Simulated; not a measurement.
# Relaxation around an F interstitial in BP

An F interstitial in BP, a crystal with space group F4̄3m: charge state −1, in a supercell of 55 atoms. The atoms were relaxed with r²SCAN.

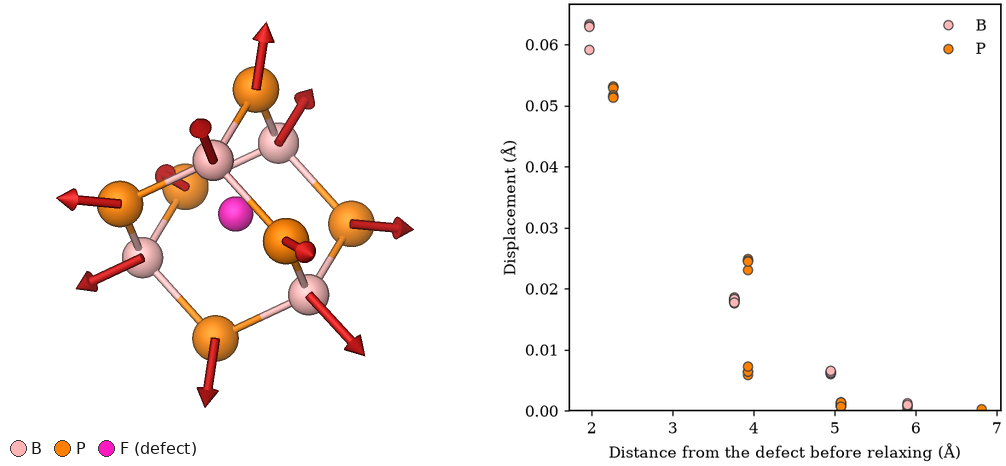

Left: the surroundings of the defect before relaxing, with arrows 24 times as long as the displacements. Right: how far each other atom moves.

The nearest neighbours of the F atom are four B. Their distance from it grows from 1.96 to 2.03 Å on average. The largest displacement of another atom is 0.06 Å; beyond 4.8 Å, half the shortest distance between a defect and its periodic image, no atom moves by more than 0.01 Å.

Run time: 2.9 min on 4 threads of Arm Neoverse V1, shared host (relaxation of atoms, r2SCAN, B27P27F, 55 atoms, charge -1, k-mesh 2×2×2, cutoff 500 eV).
